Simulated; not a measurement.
# Molecular dynamics, with input and output: CaZn8Ag8 (part 1 of 2)

- system: CaZn8Ag8 (slab, 17 atoms in the cell)
- method: DFT PBE-D3(BJ), scalar-relativistic, plane waves, PAW, no spin polarisation

The structure derives from a Materials Project entry. The input holds or restrains some coordinates. It belongs to a series of runs on one base structure; here: dynamics from the start.

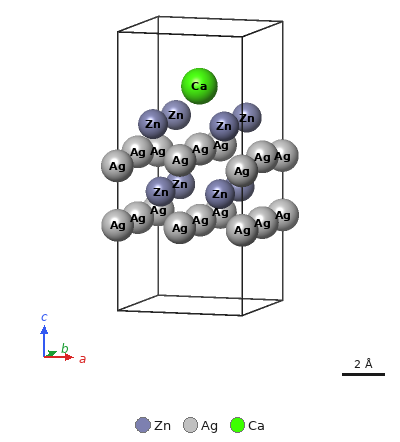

**Figure 1.** The starting structure (spheres-only view of the cell of the calculation, with the vacuum cut short, seen slightly off an axis). An atom can appear more than once, as a periodic image.

Input file
```yaml
crystal:
  lattice:
    - [6.284672, 0.0, 0.0]
    - [0.0, 6.284672, 0.0]
    - [0.0, 0.0, 16.713504]
  atoms:
    - { symbol: Zn, position: [0.26130379, 0.25772388, 0.14961625] }
    - { symbol: Ag, position: [0.0, 0.0, 0.0598319] }
    - { symbol: Zn, position: [0.21437032, 0.21580827, 0.34621073] }
    - { symbol: Ag, position: [-0.00123638, -0.00329221, 0.23186515] }
    - { symbol: Zn, position: [0.2617975, 0.74073422, 0.14937757] }
    - { symbol: Ag, position: [0.0, 0.5, 0.0598319] }
    - { symbol: Zn, position: [0.21562174, 0.77847372, 0.347446] }
    - { symbol: Ag, position: [-0.0001797, 0.49887772, 0.2502584] }
    - { symbol: Zn, position: [0.73871284, 0.2581814, 0.1493533] }
    - { symbol: Ag, position: [0.5, 0.0, 0.0598319] }
    - { symbol: Zn, position: [0.78636796, 0.21654296, 0.34762272] }
    - { symbol: Ag, position: [0.50156878, -0.00188147, 0.25499241] }
    - { symbol: Zn, position: [0.7381732, 0.74026802, 0.14912139] }
    - { symbol: Ag, position: [0.5, 0.5, 0.0598319] }
    - { symbol: Zn, position: [0.78456621, 0.77668327, 0.34840704] }
    - { symbol: Ag, position: [0.50039265, 0.49848063, 0.26560284] }
    - { symbol: Ca, position: [0.49693548, 0.49246885, 0.44760758] }
basis:
  ecutwfc: 420.0
kpoints:
  mp_grid: { grid: [2, 2, 1] }
hamiltonian:
  xc: pbe
  dispersion: d3bj
scf:
  occupations: { method: fermi_dirac, width: 0.15 }
  lower_state_search: "off"
md:
  timestep: 3.0
  n_steps: 150
  ensemble: nvt_langevin
  temperature: 500.0
  initial_velocities: maxwell_boltzmann
  seed: 57476
  friction: 0.05
  constraints: [{ sites: [1, 5, 9, 13] }]
```

Hardware: 2 threads of Intel Xeon (Sapphire Rapids), 16 GiB of memory available, shared host.

Run as:
```bash
dft run input.yaml --threads 2 --pin off --max-ram 5120MiB --backend cpu --events-out ev --progress --plain --runs-dir out
```

The program's output
```
Warning: md: disabling space-group detection — thermal motion breaks the input geometry's symmetry, so no spatial operation reduces the k-mesh or symmetrises the density; time reversal is kept, so that k and −k are solved as one point where they differ and the mesh holds both, and exact exchange and, on two spinor components, a DFT+U term hold to it where the run has them: on two components no moment then forms, and a state that bears one, which a typed moment (crystal.atoms[].spin; refused beside efield: under a hybrid functional) reaches, can lie lower, under hf by electronvolts; crystal.symmetry.detect: false (a key that needs symmetry detection or time reversal refuses this as the deck is read) with time_reversal: false beside it drops time reversal too
band count auto-derived: 159 (N_el = 258.0; filled up to band 129; 155 by the electrons, moments and atoms)
Engine: dft, x86_64-unknown-linux-gnu
Pseudopotentials: kind: paw
Pseudopotential: Zn, paw, valence charge 12, recommended cutoff 420 eV (normal), Zn.paw
Pseudopotential: Ag, paw, valence charge 19, recommended cutoff 420 eV (normal), Ag.paw
Pseudopotential: Ca, paw, valence charge 10, recommended cutoff 420 eV (normal), Ca.paw
Functional definition: PBE
  parameter kappa = 0.804
  parameter beta = 0.06672455060314922
  exchange = pbe_x(kappa = kappa, mu = beta*pi^2/3)
  correlation = pbe_c(beta = beta)
Crystal: 17 atoms, lattice volume = 660.135 Å³
Basis set: ecut = 420 eV, 12955 PW (Γ), exchange–correlation on 90×90×240 points (8 copies of the dense FFT grid, shifted against one another)
Bands: 159, of which v1, the nominal top of the filled ones, is band 129 counted from 1 (128 counted from 0)
Symmetry: 1 space group operations
k-points: 4
Non-local potential: Zn, projectors of the file, l = 0: 2, l = 1: 2, l = 2: 3, l = 3: 1
Non-local potential: Ag, projectors of the file, l = 0: 3, l = 1: 2, l = 2: 2, l = 3: 1
Non-local potential: Ca, projectors of the file, l = 0: 3, l = 1: 2, l = 2: 2
PAW form: soft (Blöchl's): semilocal exchange-correlation on the pseudo side does not see the compensation charge
PAW one-centre angular grid: Zn, 590 points (default); XC on 64 Gauss nodes
PAW one-centre angular grid: Ag, 590 points (default); XC on 64 Gauss nodes
PAW one-centre angular grid: Ca, 110 points (default); XC on 64 Gauss nodes
Initial density: superposition of atomic densities (neutral atoms: chi_scale 0, normalization atom), corrected by the library's trained network
Initial wavefunctions: pseudopotential atomic-orbital guess
Functional: x = pbe(κ = 0.804, μ = 0.2195149727645171), c = pbe(β = 0.06672455060314922)
SCF iter   1: F=—  HF=-89096.844205 eV  |F-HF|=—  |Δ(HF+E_count)|=         —  Δρ=4.43e-3  dr2=3.47e0  ethr=1.77e-3  ⟨swp⟩=10.2  Hψ=3095  notcnv=0  defer=7
preconditioner: auto → LDOS  [metal: Δε(μ)=0.052 eV  Ē_g=9.593 eV  σ=0.150 eV  W_gap=0.09  n_scr=144 (ndim 8)  ℏωp=20.0 eV  f_vac=0.494  D(μ)=4.94/eV (n_scr^D=18)  β→1.0]
SCF iter   2: F=—  HF=-89096.702308 eV  |F-HF|=—  |Δ(HF+E_count)|=   1.42e-1  Δρ=4.43e-3  dr2=1.19e0  ethr=1.34e-3  ⟨swp⟩=2.5  Hψ=821  notcnv=0  defer=24
SCF iter   3: F=—  HF=-89096.592020 eV  |F-HF|=—  |Δ(HF+E_count)|=   1.10e-1  Δρ=7.50e-4  dr2=4.22e-2  ethr=4.61e-4  ⟨swp⟩=2.0  Hψ=709  notcnv=0  defer=24
SCF iter   4: F=—  HF=-89096.592864 eV  |F-HF|=—  |Δ(HF+E_count)|=   8.44e-4  Δρ=7.38e-4  dr2=4.09e-3  ethr=1.64e-5  ⟨swp⟩=2.5  Hψ=956  notcnv=0  defer=24
SCF iter   5: F=—  HF=-89096.591957 eV  |F-HF|=—  |Δ(HF+E_count)|=   9.08e-4  Δρ=2.32e-4  dr2=2.71e-4  ethr=1.59e-6  ⟨swp⟩=2.0  Hψ=1098  notcnv=0  defer=18
SCF iter   6: F=—  HF=-89096.591919 eV  |F-HF|=—  |Δ(HF+E_count)|=   3.73e-5  Δρ=1.38e-4  dr2=1.37e-4  ethr=1.05e-7  ⟨swp⟩=2.2  Hψ=996  notcnv=0  defer=18
SCF iter   7: F=—  HF=-89096.591871 eV  |F-HF|=—  |Δ(HF+E_count)|=   4.86e-5  Δρ=2.92e-5  dr2=1.16e-5  ethr=5.30e-8  ⟨swp⟩=2.0  Hψ=991  notcnv=0  defer=18
SCF iter   8: F=—  HF=-89096.591735 eV  |F-HF|=—  |Δ(HF+E_count)|=   1.35e-4  Δρ=1.38e-5  dr2=1.43e-6  ethr=4.50e-9  ⟨swp⟩=2.0  Hψ=897  notcnv=0  defer=18
SCF iter   9: F=—  HF=-89096.591736 eV  |F-HF|=—  |Δ(HF+E_count)|=   5.21e-7  Δρ=5.03e-6  dr2=1.83e-7  ethr=5.55e-10  ⟨swp⟩=2.2  Hψ=1027  notcnv=0  defer=18
SCF iter  10: F=—  HF=-89096.591736 eV  |F-HF|=—  |Δ(HF+E_count)|=   2.37e-7  Δρ=1.79e-6  dr2=2.79e-8  ethr=7.08e-11  ⟨swp⟩=3.0  Hψ=1097  notcnv=0  defer=18
SCF iter  11: F=-89096.591736 eV  HF=-89096.591736 eV  |F-HF|=3.51e-9  |Δ(HF+E_count)|=   5.91e-9  Δρ=9.38e-7  dr2=4.84e-9  ethr=6.59e-12  ⟨swp⟩=4.8  Hψ=2144  notcnv=0
SCF 1 converged in 11 iterations: F = -89096.591736 eV  dr2 = 4.84e-9
  greatest PAW one-centre occupation: 1.000 electrons in one spin orbital (limit 2), on the Ag atom at site 3 (counted from 0), in its partial waves of l = 0
md step     0: t =     0.00 fs  T =   500.0 K  F+E_penalty+E_count = -89096.59173614 eV  E_kin = 0.840190 eV  (11 SCF iters)
Initial density: handed on by an earlier stage of this run
Initial wavefunctions: those handed on with the density
iter 1 solved again at ethr=3.73e-7 eV; its pass at ethr=3.10e-3 eV (dr2=9.63e-4 eV) is discarded
SCF iter   1: F=—  HF=-89096.588383 eV  |F-HF|=—  |Δ(HF+E_count)|=         —  Δρ=3.56e-4  dr2=9.37e-4  ethr=3.73e-7  ⟨swp⟩=3.0  Hψ=3671  notcnv=0
preconditioner: auto → LDOS  [metal: Δε(μ)=0.450 eV  Ē_g=9.429 eV  σ=0.150 eV  W_gap=0.46  n_scr=144 (ndim 8)  ℏωp=20.0 eV  f_vac=0.496  D(μ)=5.75/eV (n_scr^D=26)  β→1.0]
SCF iter   2: F=—  HF=-89096.588386 eV  |F-HF|=—  |Δ(HF+E_count)|=   3.20e-6  Δρ=2.84e-4  dr2=5.73e-4  ethr=3.63e-7  ⟨swp⟩=2.0  Hψ=1158  notcnv=0
SCF iter   3: F=—  HF=-89096.588248 eV  |F-HF|=—  |Δ(HF+E_count)|=   1.39e-4  Δρ=8.57e-5  dr2=4.22e-5  ethr=2.22e-7  ⟨swp⟩=2.0  Hψ=1154  notcnv=0
SCF iter   4: F=—  HF=-89096.588311 eV  |F-HF|=—  |Δ(HF+E_count)|=   6.30e-5  Δρ=2.98e-5  dr2=4.90e-6  ethr=1.63e-8  ⟨swp⟩=2.0  Hψ=1158  notcnv=0
SCF iter   5: F=—  HF=-89096.588135 eV  |F-HF|=—  |Δ(HF+E_count)|=   1.76e-4  Δρ=9.89e-6  dr2=6.53e-7  ethr=1.90e-9  ⟨swp⟩=2.0  Hψ=1022  notcnv=0
SCF iter   6: F=—  HF=-89096.588135 eV  |F-HF|=—  |Δ(HF+E_count)|=   5.06e-8  Δρ=3.81e-6  dr2=1.35e-7  ethr=2.53e-10  ⟨swp⟩=2.5  Hψ=1080  notcnv=0
SCF iter   7: F=—  HF=-89096.588135 eV  |F-HF|=—  |Δ(HF+E_count)|=   3.18e-8  Δρ=1.34e-6  dr2=1.97e-8  ethr=5.23e-11  ⟨swp⟩=2.2  Hψ=1031  notcnv=0
SCF iter   8: F=-89096.588135 eV  HF=-89096.588135 eV  |F-HF|=1.16e-10  |Δ(HF+E_count)|=   4.29e-9  Δρ=4.44e-7  dr2=1.60e-9  ethr=6.59e-12  ⟨swp⟩=4.2  Hψ=2104  notcnv=0
SCF 2 converged in 8 iterations: F = -89096.588135 eV  dr2 = 1.60e-9
md step     1: t =     3.00 fs  T =   359.3 K  F+E_penalty+E_count = -89096.58813501 eV  E_kin = 0.603679 eV  (8 SCF iters)
[... from here on the SCF iterations and repeated set-up lines of each step are left out, up to the last step ...]
md step     2: t =     6.00 fs  T =   440.8 K  F+E_penalty+E_count = -89096.57872266 eV  E_kin = 0.740647 eV  (7 SCF iters)
md step     3: t =     9.00 fs  T =   459.2 K  F+E_penalty+E_count = -89096.56392606 eV  E_kin = 0.771686 eV  (8 SCF iters)
md step     4: t =    12.00 fs  T =   520.7 K  F+E_penalty+E_count = -89096.54499239 eV  E_kin = 0.875018 eV  (8 SCF iters)
md step     5: t =    15.00 fs  T =   379.3 K  F+E_penalty+E_count = -89096.52252265 eV  E_kin = 0.637346 eV  (7 SCF iters)
md step     6: t =    18.00 fs  T =   326.1 K  F+E_penalty+E_count = -89096.49946754 eV  E_kin = 0.548055 eV  (6 SCF iters)
md step     7: t =    21.00 fs  T =   333.9 K  F+E_penalty+E_count = -89096.47811363 eV  E_kin = 0.561060 eV  (6 SCF iters)
md step     8: t =    24.00 fs  T =   338.8 K  F+E_penalty+E_count = -89096.46200522 eV  E_kin = 0.569361 eV  (7 SCF iters)
md step     9: t =    27.00 fs  T =   310.5 K  F+E_penalty+E_count = -89096.45158119 eV  E_kin = 0.521709 eV  (6 SCF iters)
md step    10: t =    30.00 fs  T =   482.8 K  F+E_penalty+E_count = -89096.44115515 eV  E_kin = 0.811275 eV  (7 SCF iters)
md step    11: t =    33.00 fs  T =   518.4 K  F+E_penalty+E_count = -89096.43102059 eV  E_kin = 0.871142 eV  (7 SCF iters)
md step    12: t =    36.00 fs  T =   609.1 K  F+E_penalty+E_count = -89096.41828864 eV  E_kin = 1.023505 eV  (6 SCF iters)
md step    13: t =    39.00 fs  T =   559.8 K  F+E_penalty+E_count = -89096.40233470 eV  E_kin = 0.940698 eV  (6 SCF iters)
md step    14: t =    42.00 fs  T =   657.8 K  F+E_penalty+E_count = -89096.38214978 eV  E_kin = 1.105316 eV  (7 SCF iters)
md step    15: t =    45.00 fs  T =   482.6 K  F+E_penalty+E_count = -89096.35795947 eV  E_kin = 0.810965 eV  (6 SCF iters)
md step    16: t =    48.00 fs  T =   577.1 K  F+E_penalty+E_count = -89096.33412007 eV  E_kin = 0.969784 eV  (7 SCF iters)
md step    17: t =    51.00 fs  T =   578.3 K  F+E_penalty+E_count = -89096.30416729 eV  E_kin = 0.971720 eV  (7 SCF iters)
md step    18: t =    54.00 fs  T =   492.0 K  F+E_penalty+E_count = -89096.27688310 eV  E_kin = 0.826718 eV  (6 SCF iters)
md step    19: t =    57.00 fs  T =   455.5 K  F+E_penalty+E_count = -89096.25294442 eV  E_kin = 0.765389 eV  (6 SCF iters)
md step    20: t =    60.00 fs  T =   472.6 K  F+E_penalty+E_count = -89096.22802589 eV  E_kin = 0.794119 eV  (7 SCF iters)
md step    21: t =    63.00 fs  T =   440.7 K  F+E_penalty+E_count = -89096.20145114 eV  E_kin = 0.740605 eV  (6 SCF iters)
md step    22: t =    66.00 fs  T =   414.2 K  F+E_penalty+E_count = -89096.17703079 eV  E_kin = 0.696085 eV  (6 SCF iters)
md step    23: t =    69.00 fs  T =   426.9 K  F+E_penalty+E_count = -89096.16646964 eV  E_kin = 0.717279 eV  (7 SCF iters)
md step    24: t =    72.00 fs  T =   446.4 K  F+E_penalty+E_count = -89096.15367349 eV  E_kin = 0.750152 eV  (6 SCF iters)
md step    25: t =    75.00 fs  T =   432.2 K  F+E_penalty+E_count = -89096.12949514 eV  E_kin = 0.726322 eV  (6 SCF iters)
md step    26: t =    78.00 fs  T =   479.1 K  F+E_penalty+E_count = -89096.10078087 eV  E_kin = 0.804993 eV  (7 SCF iters)
md step    27: t =    81.00 fs  T =   500.6 K  F+E_penalty+E_count = -89096.08105567 eV  E_kin = 0.841163 eV  (7 SCF iters)
md step    28: t =    84.00 fs  T =   551.8 K  F+E_penalty+E_count = -89096.07401679 eV  E_kin = 0.927242 eV  (6 SCF iters)
md step    29: t =    87.00 fs  T =   364.3 K  F+E_penalty+E_count = -89096.06432102 eV  E_kin = 0.612135 eV  (6 SCF iters)
md step    30: t =    90.00 fs  T =   391.5 K  F+E_penalty+E_count = -89096.05942121 eV  E_kin = 0.657842 eV  (7 SCF iters)
md step    31: t =    93.00 fs  T =   471.9 K  F+E_penalty+E_count = -89096.06293200 eV  E_kin = 0.793032 eV  (7 SCF iters)
md step    32: t =    96.00 fs  T =   589.6 K  F+E_penalty+E_count = -89096.07488929 eV  E_kin = 0.990805 eV  (7 SCF iters)
md step    33: t =    99.00 fs  T =   629.2 K  F+E_penalty+E_count = -89096.09022724 eV  E_kin = 1.057295 eV  (7 SCF iters)
md step    34: t =   102.00 fs  T =   603.4 K  F+E_penalty+E_count = -89096.09403841 eV  E_kin = 1.013923 eV  (7 SCF iters)
md step    35: t =   105.00 fs  T =   711.9 K  F+E_penalty+E_count = -89096.08598379 eV  E_kin = 1.196328 eV  (7 SCF iters)
md step    36: t =   108.00 fs  T =   514.1 K  F+E_penalty+E_count = -89096.07278370 eV  E_kin = 0.863960 eV  (7 SCF iters)
md step    37: t =   111.00 fs  T =   459.3 K  F+E_penalty+E_count = -89096.05807814 eV  E_kin = 0.771767 eV  (7 SCF iters)
md step    38: t =   114.00 fs  T =   547.4 K  F+E_penalty+E_count = -89096.04004546 eV  E_kin = 0.919864 eV  (7 SCF iters)
md step    39: t =   117.00 fs  T =   450.3 K  F+E_penalty+E_count = -89096.01444333 eV  E_kin = 0.756716 eV  (6 SCF iters)
md step    40: t =   120.00 fs  T =   365.5 K  F+E_penalty+E_count = -89095.98461103 eV  E_kin = 0.614160 eV  (8 SCF iters)
md step    41: t =   123.00 fs  T =   312.1 K  F+E_penalty+E_count = -89095.95644896 eV  E_kin = 0.524471 eV  (6 SCF iters)
md step    42: t =   126.00 fs  T =   326.9 K  F+E_penalty+E_count = -89095.93150898 eV  E_kin = 0.549385 eV  (7 SCF iters)
md step    43: t =   129.00 fs  T =   409.8 K  F+E_penalty+E_count = -89095.91067258 eV  E_kin = 0.688667 eV  (6 SCF iters)
md step    44: t =   132.00 fs  T =   339.2 K  F+E_penalty+E_count = -89095.89564948 eV  E_kin = 0.569915 eV  (6 SCF iters)
md step    45: t =   135.00 fs  T =   382.1 K  F+E_penalty+E_count = -89095.89084711 eV  E_kin = 0.642109 eV  (7 SCF iters)
md step    46: t =   138.00 fs  T =   315.2 K  F+E_penalty+E_count = -89095.89114810 eV  E_kin = 0.529577 eV  (6 SCF iters)
md step    47: t =   141.00 fs  T =   462.5 K  F+E_penalty+E_count = -89095.89517900 eV  E_kin = 0.777193 eV  (7 SCF iters)
md step    48: t =   144.00 fs  T =   475.6 K  F+E_penalty+E_count = -89095.90146405 eV  E_kin = 0.799263 eV  (7 SCF iters)
md step    49: t =   147.00 fs  T =   430.6 K  F+E_penalty+E_count = -89095.90563745 eV  E_kin = 0.723619 eV  (6 SCF iters)
md step    50: t =   150.00 fs  T =   523.2 K  F+E_penalty+E_count = -89095.91548067 eV  E_kin = 0.879122 eV  (7 SCF iters)
md step    51: t =   153.00 fs  T =   371.3 K  F+E_penalty+E_count = -89095.92159704 eV  E_kin = 0.623982 eV  (7 SCF iters)
md step    52: t =   156.00 fs  T =   313.1 K  F+E_penalty+E_count = -89095.92548134 eV  E_kin = 0.526103 eV  (7 SCF iters)
md step    53: t =   159.00 fs  T =   361.0 K  F+E_penalty+E_count = -89095.93736411 eV  E_kin = 0.606573 eV  (7 SCF iters)
md step    54: t =   162.00 fs  T =   482.7 K  F+E_penalty+E_count = -89095.94809243 eV  E_kin = 0.811036 eV  (7 SCF iters)
md step    55: t =   165.00 fs  T =   497.2 K  F+E_penalty+E_count = -89095.95520643 eV  E_kin = 0.835464 eV  (7 SCF iters)
md step    56: t =   168.00 fs  T =   561.6 K  F+E_penalty+E_count = -89095.95778836 eV  E_kin = 0.943726 eV  (7 SCF iters)
md step    57: t =   171.00 fs  T =   570.4 K  F+E_penalty+E_count = -89095.94825264 eV  E_kin = 0.958547 eV  (6 SCF iters)
md step    58: t =   174.00 fs  T =   565.7 K  F+E_penalty+E_count = -89095.92651024 eV  E_kin = 0.950534 eV  (7 SCF iters)
md step    59: t =   177.00 fs  T =   399.2 K  F+E_penalty+E_count = -89095.90724462 eV  E_kin = 0.670821 eV  (7 SCF iters)
md step    60: t =   180.00 fs  T =   418.3 K  F+E_penalty+E_count = -89095.89717208 eV  E_kin = 0.702971 eV  (8 SCF iters)
md step    61: t =   183.00 fs  T =   485.9 K  F+E_penalty+E_count = -89095.88851095 eV  E_kin = 0.816509 eV  (7 SCF iters)
md step    62: t =   186.00 fs  T =   446.7 K  F+E_penalty+E_count = -89095.88469730 eV  E_kin = 0.750590 eV  (7 SCF iters)
md step    63: t =   189.00 fs  T =   419.5 K  F+E_penalty+E_count = -89095.88359459 eV  E_kin = 0.704899 eV  (6 SCF iters)
md step    64: t =   192.00 fs  T =   456.6 K  F+E_penalty+E_count = -89095.88185322 eV  E_kin = 0.767211 eV  (6 SCF iters)
md step    65: t =   195.00 fs  T =   401.4 K  F+E_penalty+E_count = -89095.88907871 eV  E_kin = 0.674493 eV  (7 SCF iters)
md step    66: t =   198.00 fs  T =   399.0 K  F+E_penalty+E_count = -89095.91506538 eV  E_kin = 0.670414 eV  (7 SCF iters)
md step    67: t =   201.00 fs  T =   456.8 K  F+E_penalty+E_count = -89095.94507634 eV  E_kin = 0.767553 eV  (6 SCF iters)
md step    68: t =   204.00 fs  T =   475.5 K  F+E_penalty+E_count = -89095.96803688 eV  E_kin = 0.798987 eV  (6 SCF iters)
md step    69: t =   207.00 fs  T =   578.0 K  F+E_penalty+E_count = -89095.98460512 eV  E_kin = 0.971264 eV  (7 SCF iters)
md step    70: t =   210.00 fs  T =   459.6 K  F+E_penalty+E_count = -89095.99525963 eV  E_kin = 0.772273 eV  (8 SCF iters)
md step    71: t =   213.00 fs  T =   611.7 K  F+E_penalty+E_count = -89095.99711076 eV  E_kin = 1.027918 eV  (7 SCF iters)
md step    72: t =   216.00 fs  T =   564.4 K  F+E_penalty+E_count = -89095.98052117 eV  E_kin = 0.948379 eV  (6 SCF iters)
md step    73: t =   219.00 fs  T =   451.9 K  F+E_penalty+E_count = -89095.95814777 eV  E_kin = 0.759410 eV  (6 SCF iters)
md step    74: t =   222.00 fs  T =   475.9 K  F+E_penalty+E_count = -89095.93345462 eV  E_kin = 0.799744 eV  (6 SCF iters)
md step    75: t =   225.00 fs  T =   571.4 K  F+E_penalty+E_count = -89095.90261006 eV  E_kin = 0.960151 eV  (6 SCF iters)
md step    76: t =   228.00 fs  T =   678.2 K  F+E_penalty+E_count = -89095.86799237 eV  E_kin = 1.139687 eV  (7 SCF iters)
md step    77: t =   231.00 fs  T =   734.4 K  F+E_penalty+E_count = -89095.82884585 eV  E_kin = 1.234017 eV  (7 SCF iters)
md step    78: t =   234.00 fs  T =   637.9 K  F+E_penalty+E_count = -89095.79275100 eV  E_kin = 1.071995 eV  (7 SCF iters)
md step    79: t =   237.00 fs  T =   611.6 K  F+E_penalty+E_count = -89095.76823079 eV  E_kin = 1.027643 eV  (6 SCF iters)
md step    80: t =   240.00 fs  T =   548.8 K  F+E_penalty+E_count = -89095.75554664 eV  E_kin = 0.922234 eV  (8 SCF iters)
md step    81: t =   243.00 fs  T =   531.5 K  F+E_penalty+E_count = -89095.74791256 eV  E_kin = 0.893197 eV  (7 SCF iters)
md step    82: t =   246.00 fs  T =   423.3 K  F+E_penalty+E_count = -89095.74035811 eV  E_kin = 0.711333 eV  (6 SCF iters)
md step    83: t =   249.00 fs  T =   348.5 K  F+E_penalty+E_count = -89095.73756094 eV  E_kin = 0.585656 eV  (6 SCF iters)
md step    84: t =   252.00 fs  T =   405.6 K  F+E_penalty+E_count = -89095.74877692 eV  E_kin = 0.681629 eV  (6 SCF iters)
md step    85: t =   255.00 fs  T =   456.4 K  F+E_penalty+E_count = -89095.77181644 eV  E_kin = 0.766941 eV  (7 SCF iters)
md step    86: t =   258.00 fs  T =   644.2 K  F+E_penalty+E_count = -89095.80002439 eV  E_kin = 1.082448 eV  (7 SCF iters)
md step    87: t =   261.00 fs  T =   615.8 K  F+E_penalty+E_count = -89095.82717835 eV  E_kin = 1.034810 eV  (6 SCF iters)
md step    88: t =   264.00 fs  T =   572.3 K  F+E_penalty+E_count = -89095.85246393 eV  E_kin = 0.961634 eV  (7 SCF iters)
md step    89: t =   267.00 fs  T =   604.8 K  F+E_penalty+E_count = -89095.87442234 eV  E_kin = 1.016286 eV  (6 SCF iters)
md step    90: t =   270.00 fs  T =   576.3 K  F+E_penalty+E_count = -89095.88774599 eV  E_kin = 0.968401 eV  (8 SCF iters)
md step    91: t =   273.00 fs  T =   515.8 K  F+E_penalty+E_count = -89095.88625605 eV  E_kin = 0.866805 eV  (6 SCF iters)
md step    92: t =   276.00 fs  T =   372.2 K  F+E_penalty+E_count = -89095.87599482 eV  E_kin = 0.625390 eV  (6 SCF iters)
md step    93: t =   279.00 fs  T =   392.4 K  F+E_penalty+E_count = -89095.86867066 eV  E_kin = 0.659341 eV  (7 SCF iters)
md step    94: t =   282.00 fs  T =   382.7 K  F+E_penalty+E_count = -89095.86076461 eV  E_kin = 0.643041 eV  (7 SCF iters)
md step    95: t =   285.00 fs  T =   422.4 K  F+E_penalty+E_count = -89095.84688511 eV  E_kin = 0.709770 eV  (7 SCF iters)
```

Cost: the PBE-D3(BJ) dynamics run behind this (17 atoms in its input) took 23 min on 2 threads of Intel Xeon Platinum 8488C (Sapphire Rapids). The machine was shared, and the program was a development build.
